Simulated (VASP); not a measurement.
# Which magnetic order does VSi2 take?, part 4 of 4

Aim: compare collinear orders of VSi2. The start is a cell from a database of measured crystal structures.

VASP 6.6.1, plane waves and PAW; the level of theory is named at each step.

Still holding for the runs below: The magnetic state follows from one typed start and may not be the lowest. The k-mesh is coarse for a metal. A U on the itinerant d states of such a compound is hard to justify; it moves the bands at the Fermi level and favours large moments.

So far. Step 5 (Magnetic order, start order AFM 3, signs +-+--+): The largest moment at the end is 1.22 μB, and the moments of the cell sum to 0.00 μB. Step 7 (No spin polarisation): Energy at zero smearing: -115.86251 eV.

## 9. Magnetic order, other settings: ISYM = 0

This step: PBEsol, DFT+U (V d 3 eV), spin-polarised, from parallel moments; plane waves and PAW (V, Si) (VASP 6.6.1).

The run is repeated with some settings moved, to see what they change.

INCAR

```
SYSTEM = VSi2
PREC = Normal
ENCUT = 350
EDIFF = 1E-05
NELM = 120
ISMEAR = 0
SIGMA = 0.05
LREAL = Auto
ALGO = Fast
GGA = PS
NBANDS = 73
ISPIN = 2
MAGMOM = 2 2 2 2 2 2 0 0 0 0 0 0 0 0 0 0 0 0
LDAU = .TRUE.
LDAUTYPE = 2
LDAUL = 2 -1
LDAUU = 3 0
LDAUJ = 0 0
LDAUPRINT = 1
LASPH = .TRUE.
LMAXMIX = 4
LORBIT = 11
LWAVE = .FALSE.
LCHARG = .FALSE.
KPAR = 2
ISYM = 0
```

POSCAR

```
VSi2
1.0
    9.1452000000      0.0000000000      0.0000000000
   -2.2863000000      3.9599877613      0.0000000000
    0.0000000000      0.0000000000      6.3744000000
V Si
6 12
Direct
    0.0000000000      0.5000000000      0.3333333333
    0.5000000000      0.5000000000      0.3333333333
    0.2500000000      0.5000000000      0.6666666667
    0.7500000000      0.5000000000      0.6666666667
    0.2500000000      0.0000000000      0.0000000000
    0.7500000000      0.0000000000      0.0000000000
    0.1626000000      0.1626000000      0.3333333333
    0.6626000000      0.1626000000      0.3333333333
    0.0813000000      0.8374000000      0.6666666667
    0.5813000000      0.8374000000      0.6666666667
    0.4187000000      0.6748000000      0.0000000000
    0.9187000000      0.6748000000      0.0000000000
    0.3374000000      0.8374000000      0.3333333333
    0.8374000000      0.8374000000      0.3333333333
    0.4187000000      0.1626000000      0.6666666667
    0.9187000000      0.1626000000      0.6666666667
    0.0813000000      0.3252000000      0.0000000000
    0.5813000000      0.3252000000      0.0000000000
```

KPOINTS

```
Automatic mesh
0
Gamma
4 4 3
0 0 0
```

Potentials, in the order of the species: V and Si (PBE family, release 64).

Run with:

```sh
$ mpirun -np 2 vasp_std
```

The log of the run:

```text
[... set-up lines as in an earlier step ...]
 entering main loop
       N       E                     dE             d eps       ncg     rms          rms(c)
DAV:   1     0.441882003427E+03    0.44188E+03   -0.19237E+04  7592   0.764E+02
DAV:   2    -0.665338894487E+02   -0.50842E+03   -0.46739E+03  7592   0.234E+02
DAV:   3    -0.127192065650E+03   -0.60658E+02   -0.54660E+02  9782   0.792E+01
DAV:   4    -0.131149733948E+03   -0.39577E+01   -0.38594E+01 12616   0.243E+01
DAV:   5    -0.131225431284E+03   -0.75697E-01   -0.75523E-01 12240   0.392E+00    0.453E+01
RMM:   6    -0.121004416945E+03    0.10221E+02   -0.11435E+02  9099   0.552E+01    0.201E+01
RMM:   7    -0.116180579385E+03    0.48238E+01   -0.22724E+01  7630   0.279E+01    0.115E+01
RMM:   8    -0.116336440741E+03   -0.15586E+00   -0.10086E+01 11788   0.687E+00    0.447E+00
RMM:   9    -0.116232757480E+03    0.10368E+00   -0.75085E-01  9148   0.346E+00    0.428E+00
RMM:  10    -0.116045335512E+03    0.18742E+00   -0.32931E-01  9068   0.256E+00    0.157E+00
RMM:  11    -0.116056380249E+03   -0.11045E-01   -0.14805E-01 11237   0.117E+00    0.927E-01
RMM:  12    -0.116061065290E+03   -0.46850E-02   -0.22592E-02 10611   0.595E-01    0.931E-01
RMM:  13    -0.116060060472E+03    0.10048E-02   -0.93767E-03 10154   0.377E-01    0.469E-01
RMM:  14    -0.116060687464E+03   -0.62699E-03   -0.40260E-03 10091   0.287E-01    0.223E-01
RMM:  15    -0.116061077489E+03   -0.39002E-03   -0.24777E-03  9687   0.171E-01    0.221E-01
RMM:  16    -0.116060728773E+03    0.34872E-03   -0.86536E-04  9781   0.117E-01    0.773E-02
RMM:  17    -0.116060899010E+03   -0.17024E-03   -0.46285E-04 11365   0.606E-02    0.799E-02
RMM:  18    -0.116061017784E+03   -0.11877E-03   -0.14248E-04 10528   0.430E-02    0.526E-02
RMM:  19    -0.116061054113E+03   -0.36329E-04   -0.51100E-05  9106   0.256E-02    0.376E-02
RMM:  20    -0.116061112588E+03   -0.58475E-04   -0.10064E-04 10141   0.350E-02    0.193E-02
RMM:  21    -0.116061131909E+03   -0.19320E-04   -0.34529E-05  8136   0.225E-02    0.135E-02
RMM:  22    -0.116061136337E+03   -0.44286E-05   -0.14112E-05  6072   0.153E-02
   1 F= -.11606114E+03 E0= -.11605857E+03  d E =-.512981E-02  mag=     3.3653
```

The job ended after 7.6 min (2 MPI ranks of AMD EPYC 7R43, shared host; peak memory 0.76 GiB; 15 min of CPU time).

From OUTCAR (step 9):

```text
   k-points           NKPTS =     26   k-points in BZ     NKDIM =     26   number of bands    NBANDS=     73

   NELECT =      78.0000    total number of electrons

atom =   1  type =  1  l = 2

 onsite density matrix

spin component  1

  0.4451 -0.0000 -0.0573 -0.0000  0.0027
 -0.0000  0.4868  0.0000 -0.0916 -0.0000
 -0.0573  0.0000  0.4544 -0.0000 -0.0331
 -0.0000 -0.0916 -0.0000  0.3810  0.0000
  0.0027 -0.0000 -0.0331  0.0000  0.4420

spin component  2

  0.3100  0.0000  0.0299 -0.0000 -0.0003
  0.0000  0.3151  0.0000 -0.0005  0.0000
  0.0299  0.0000  0.2908 -0.0000  0.0172
 -0.0000 -0.0005 -0.0000  0.3145 -0.0000
 -0.0003  0.0000  0.0172 -0.0000  0.3104

 occupancies and eigenvectors

  o =  0.2645  v =  0.0000  0.0000  0.0000  0.0000  0.0000 -0.5242  0.0000  0.7960 -0.0000 -0.3026      0.0000  0.0000  0.0000  0.0000  0.0000  0.0000  0.0000  0.0000  0.0000  0.0000
  o =  0.3106  v =  0.0000  0.0000  0.0000  0.0000  0.0000  0.5000 -0.0003  0.0000 -0.0012 -0.8660      0.0000  0.0000  0.0000  0.0000  0.0000  0.0000  0.0000  0.0000  0.0000  0.0000
  o =  0.3142  v =  0.0000  0.0000  0.0000  0.0000  0.0000  0.0007  0.5057  0.0001  0.8627 -0.0009      0.0000  0.0000  0.0000  0.0000  0.0000  0.0000  0.0000  0.0000  0.0000  0.0000
  o =  0.3154  v =  0.0000  0.0000  0.0000  0.0000  0.0000 -0.0003  0.8627 -0.0001 -0.5057  0.0002      0.0000  0.0000  0.0000  0.0000  0.0000  0.0000  0.0000  0.0000  0.0000  0.0000
  o =  0.3282  v =  0.0000  0.5000  0.0000  0.8660 -0.0001  0.0000  0.0000  0.0000  0.0000  0.0000      0.0000  0.0000  0.0000  0.0000  0.0000  0.0000  0.0000  0.0000  0.0000  0.0000
  o =  0.3361  v =  0.0000  0.0000  0.0000  0.0000  0.0000  0.6893  0.0001  0.6053 -0.0002  0.3980      0.0000  0.0000  0.0000  0.0000  0.0000  0.0000  0.0000  0.0000  0.0000  0.0000
  o =  0.3843  v = -0.6301  0.0000 -0.6860  0.0000 -0.3639  0.0000  0.0000  0.0000  0.0000  0.0000      0.0000  0.0000  0.0000  0.0000  0.0000  0.0000  0.0000  0.0000  0.0000  0.0000
  o =  0.4405  v =  0.5001 -0.0001  0.0001 -0.0000 -0.8660  0.0000  0.0000  0.0000  0.0000  0.0000      0.0000  0.0000  0.0000  0.0000  0.0000  0.0000  0.0000  0.0000  0.0000  0.0000
  o =  0.5168  v = -0.5941 -0.0003  0.7276  0.0002 -0.3430  0.0000  0.0000  0.0000  0.0000  0.0000      0.0000  0.0000  0.0000  0.0000  0.0000  0.0000  0.0000  0.0000  0.0000  0.0000
  o =  0.5396  v = -0.0002  0.8660  0.0003 -0.5000 -0.0002  0.0000  0.0000  0.0000  0.0000  0.0000      0.0000  0.0000  0.0000  0.0000  0.0000  0.0000  0.0000  0.0000  0.0000  0.0000

atom =   2  type =  1  l = 2

 onsite density matrix

spin component  1

  0.4451  0.0000 -0.0573  0.0000  0.0026
  0.0000  0.4868 -0.0000 -0.0916  0.0000
 -0.0573 -0.0000  0.4545  0.0000 -0.0331
  0.0000 -0.0916  0.0000  0.3811 -0.0000
  0.0026  0.0000 -0.0331 -0.0000  0.4421

spin component  2

  0.3100 -0.0000  0.0299  0.0000 -0.0003
 -0.0000  0.3151 -0.0000 -0.0005 -0.0000
  0.0299 -0.0000  0.2907  0.0000  0.0172
  0.0000 -0.0005  0.0000  0.3145  0.0000
 -0.0003 -0.0000  0.0172  0.0000  0.3104

 occupancies and eigenvectors

  o =  0.2645  v =  0.0000  0.0000  0.0000  0.0000  0.0000 -0.5242 -0.0000  0.7960  0.0000 -0.3027      0.0000  0.0000  0.0000  0.0000  0.0000  0.0000  0.0000  0.0000  0.0000  0.0000
  o =  0.3105  v =  0.0000  0.0000  0.0000  0.0000  0.0000  0.5000  0.0002  0.0000  0.0011 -0.8660      0.0000  0.0000  0.0000  0.0000  0.0000  0.0000  0.0000  0.0000  0.0000  0.0000
  o =  0.3142  v =  0.0000  0.0000  0.0000  0.0000  0.0000 -0.0006  0.5057 -0.0000  0.8627  0.0008      0.0000  0.0000  0.0000  0.0000  0.0000  0.0000  0.0000  0.0000  0.0000  0.0000
  o =  0.3154  v =  0.0000  0.0000  0.0000  0.0000  0.0000 -0.0003 -0.8627 -0.0002  0.5057  0.0003      0.0000  0.0000  0.0000  0.0000  0.0000  0.0000  0.0000  0.0000  0.0000  0.0000
  o =  0.3282  v = -0.0000  0.5000 -0.0000  0.8660  0.0001  0.0000  0.0000  0.0000  0.0000  0.0000      0.0000  0.0000  0.0000  0.0000  0.0000  0.0000  0.0000  0.0000  0.0000  0.0000
[...]
o =  0.5016  v = -0.1998 -0.0000  0.6806  0.0000  0.7049  0.0000  0.0000  0.0000  0.0000  0.0000      0.0000  0.0000  0.0000  0.0000  0.0000  0.0000  0.0000  0.0000  0.0000  0.0000
  o =  0.5415  v =  0.0000 -0.0027  0.0000 -1.0000  0.0000  0.0000  0.0000  0.0000  0.0000  0.0000      0.0000  0.0000  0.0000  0.0000  0.0000  0.0000  0.0000  0.0000  0.0000  0.0000

 E-fermi :   9.8946

 spin component 1
 k-point     1 :       0.0000    0.0000    0.0000
  band No.  band energies     occupation
    ...
     38       9.1086      1.00000
     39       9.3327      1.00000
     40       9.5582      1.00000
     41       9.8356      0.95248
     42       9.8897      0.55535
     43      10.9435      0.00000
     44      11.1763      0.00000
     45      11.1851      0.00000
     46      11.8962      0.00000
     47      12.0093      0.00000
    ...

 k-point     2 :       0.2500    0.0000    0.0000
  band No.  band energies     occupation
    ...
     38       8.9946      1.00000
     39       9.2379      1.00000
     40       9.3130      1.00000
     41       9.5846      1.00000
     42       9.7947      0.99764
     43      11.0333      0.00000
     44      11.2070      0.00000
     45      11.3132      0.00000
     46      11.6428      0.00000
     47      11.6921      0.00000
    ...

  Total       -2.7713386     -2.6921578     -0.4211934     -0.0562441     -0.0000230      0.0000006
  in kB      -19.2341860    -18.6846401     -2.9232485     -0.3903564     -0.0001595      0.0000043
  external PRESSURE =     -13.6140249 kB  Pullay stress =       0.0000000 kB

 POSITION                                       TOTAL-FORCE (eV/Angst)
 -----------------------------------------------------------------------------------
     -1.14315      1.97999      2.12480         0.000056     -0.000010      0.000118
      3.42945      1.97999      2.12480        -0.000052      0.000009      0.000124
      1.14315      1.97999      4.24960        -0.000194     -0.000117      0.048045
      5.71575      1.97999      4.24960         0.000190      0.000122      0.048080
      2.28630      0.00000      0.00000        -0.000195     -0.000110     -0.048272
      6.85890      0.00000      0.00000         0.000205      0.000112     -0.048154
      1.11526      0.64389      2.12480         0.079191      0.040084      0.000518
      5.68786      0.64389      2.12480         0.080051      0.040202     -0.000081
     -1.17104      3.31609      4.24960         0.087474     -0.050837     -0.000252
      3.40156      3.31609      4.24960         0.087270     -0.050643      0.000552
      2.28630      2.67220      0.00000         0.001779     -0.096011     -0.000793
      6.85890      2.67220      0.00000         0.001890     -0.096241      0.000082
      1.17104      3.31609      2.12480        -0.079897     -0.040490      0.000514
      5.74364      3.31609      2.12480        -0.079352     -0.039801     -0.000079
      3.45734      0.64389      4.24960        -0.087503      0.050506      0.000344
      8.02994      0.64389      4.24960        -0.087240      0.050977     -0.000037
     -0.00000      1.28779      0.00000        -0.002083      0.096145     -0.000204
      4.57260      1.28779      0.00000        -0.001589      0.096103     -0.000507
 -----------------------------------------------------------------------------------
    total drift:                                0.000013      0.000019     -0.000813

  FREE ENERGIE OF THE ION-ELECTRON SYSTEM (eV)
  ---------------------------------------------------
  free  energy   TOTEN  =      -116.0611363372 eV

  energy  without entropy=     -116.0560065257  energy(sigma->0) =     -116.05857143

 magnetization (x)
# of ion       s       p       d       tot
------------------------------------------
    1        0.002   0.002   0.666   0.670
    2        0.002   0.002   0.666   0.671
    3        0.002   0.003   0.672   0.676
    4        0.002   0.003   0.672   0.677
    5        0.002   0.003   0.671   0.676
    6        0.002   0.003   0.672   0.676
    7       -0.013  -0.025   0.000  -0.038
    8       -0.013  -0.025   0.000  -0.038
    9       -0.013  -0.024   0.000  -0.037
   10       -0.013  -0.024   0.000  -0.037
   11       -0.013  -0.024   0.000  -0.037
   12       -0.013  -0.024   0.000  -0.037
   13       -0.013  -0.025   0.000  -0.038
   14       -0.013  -0.025   0.000  -0.038
   15       -0.013  -0.024   0.000  -0.037
   16       -0.013  -0.024   0.000  -0.037
   17       -0.013  -0.024   0.000  -0.037
   18       -0.013  -0.024   0.000  -0.037
--------------------------------------------------
tot         -0.148  -0.276   4.019   3.595

[... 4 parts as in an earlier step ...]

[... 14 further parts left out ...]
```

ISYM = 0 switches symmetry off, which costs time and should not change a single point.

Numbers from this step:

```yaml
electronic_cycles: 22
free_energy_toten: -116.0611 eV
energy_at_zero_smearing: -116.0586 eV
fermi_energy: 9.895 eV
moment_of_the_cell_from_the_last_line_of_the_log: 3.37 μB
```

Spin moment in the PAW sphere by atom:

| atom | spin moment in the PAW sphere (μB) |
| --- | --- |
| V1 | 0.670 |
| V2 | 0.671 |
| V3 | 0.676 |
| V4 | 0.677 |
| V5 | 0.676 |
| V6 | 0.676 |
| Si7 | -0.038 |
| Si8 | -0.038 |
| Si9 | -0.037 |
| Si10 | -0.037 |
| Si11 | -0.037 |
| Si12 | -0.037 |
| Si13 | -0.038 |
| Si14 | -0.038 |
| Si15 | -0.037 |
| Si16 | -0.037 |
| Si17 | -0.037 |
| Si18 | -0.037 |

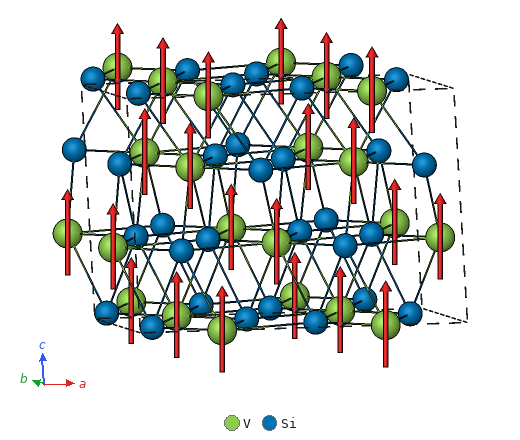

Spin moment in the PAW sphere as arrows, the longest 0.677 μB. Up and down stand for the sign. Arrows give size and sign along the axis of quantisation, drawn up and down the page. 1×2×1 cells are drawn. Some periodic images of atoms are drawn too.

Force by atom:

| atom | x (eV/Å) | y (eV/Å) | z (eV/Å) | size |
| --- | --- | --- | --- | --- |
| V1 | 0.000 | 0.000 | 0.000 | 0.000 |
| V2 | 0.000 | 0.000 | 0.000 | 0.000 |
| V3 | 0.000 | 0.000 | 0.048 | 0.048 |
| V4 | 0.000 | 0.000 | 0.048 | 0.048 |
| V5 | 0.000 | 0.000 | -0.048 | 0.048 |
| V6 | 0.000 | 0.000 | -0.048 | 0.048 |
| Si7 | 0.079 | 0.040 | 0.001 | 0.089 |
| Si8 | 0.080 | 0.040 | 0.000 | 0.090 |
| Si9 | 0.087 | -0.051 | 0.000 | 0.101 |
| Si10 | 0.087 | -0.051 | 0.001 | 0.101 |
| Si11 | 0.002 | -0.096 | -0.001 | 0.096 |
| Si12 | 0.002 | -0.096 | 0.000 | 0.096 |
| Si13 | -0.080 | -0.040 | 0.001 | 0.090 |
| Si14 | -0.079 | -0.040 | 0.000 | 0.089 |
| Si15 | -0.088 | 0.051 | 0.000 | 0.101 |
| Si16 | -0.087 | 0.051 | 0.000 | 0.101 |
| Si17 | -0.002 | 0.096 | 0.000 | 0.096 |
| Si18 | -0.002 | 0.096 | -0.001 | 0.096 |

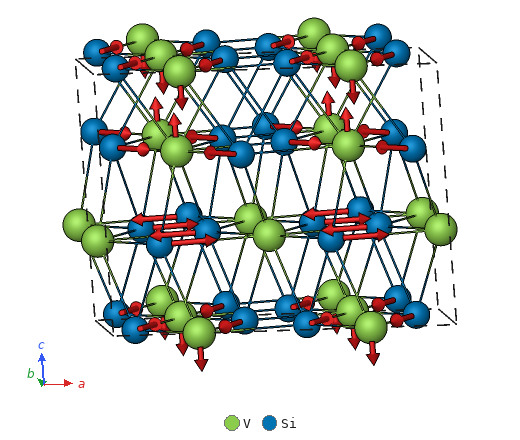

Force as arrows, the longest 0.101 eV/Å. 1×2×1 cells are drawn. Some periodic images of atoms are drawn too.

Settings moved on purpose: ISYM = 0.

Against the run that it repeats, EDIFF, NBANDS, ALGO and AMIX also differ.

Side by side:

| quantity | this run | the run it repeats | difference |
| --- | --- | --- | --- |
| energy at zero smearing (eV) | -116.06 | -116.06 | 5.3e-5 |
| free energy (TOTEN) (eV) | -116.06 | -116.06 | 4.2e-6 |
| Fermi energy (eV) | 9.8946 | 9.8945 | 1.0e-4 |
| moment of the cell, from the last line of the log (μB) | 3.37 | 3.36 | 0.0100 |

The energy stays within 0.1 meV an atom.

## 10. What came out

| Property | Result |
| --- | --- |
| mean moment in the lowest run | 0.673 μB |
| nearest-neighbour exchange | 9.71 meV |

**Reading.** The lowest run started as fm and holds 0.67 μB on average over the atoms that were given a moment; the next state, from afm 3, lies 22.5 meV a magnetic atom higher. The runs hold very different moments, so the differences mix spin states with orders. It ends with the signs ++++++ and a net moment of 3.36 μB a cell: all moments parallel. The starts afm 3 ended with other signs than typed, or lost moments. The fit has as many unknowns as energies, so it is exact by construction and farther shells are lumped into these constants. On this k mesh the moments and energy differences of a metal are not converged, and no denser mesh was tried, so the order found is tentative. Only these collinear orders were tried, and their comparison leaves spin-orbit coupling out.

[Lines on the potential files, build, host, timing and source positions are cut from VASP's logs without a mark.]

[Logs are printed without paths, hosts, clocks, repeated set-up lines and the standing remarks that a program may print on its own settings, such as how far it seeks lower states.]

[Hosts, paths, dates, database ids (printed as entryN), source tags and the programs' standing remarks are cut or masked in the printed files.]

[Runs that stopped without an error message from VASP are left out.]

[In band tables of VASP the shares of atoms and orbitals are scaled to a sum of 1 inside the atoms' spheres.]
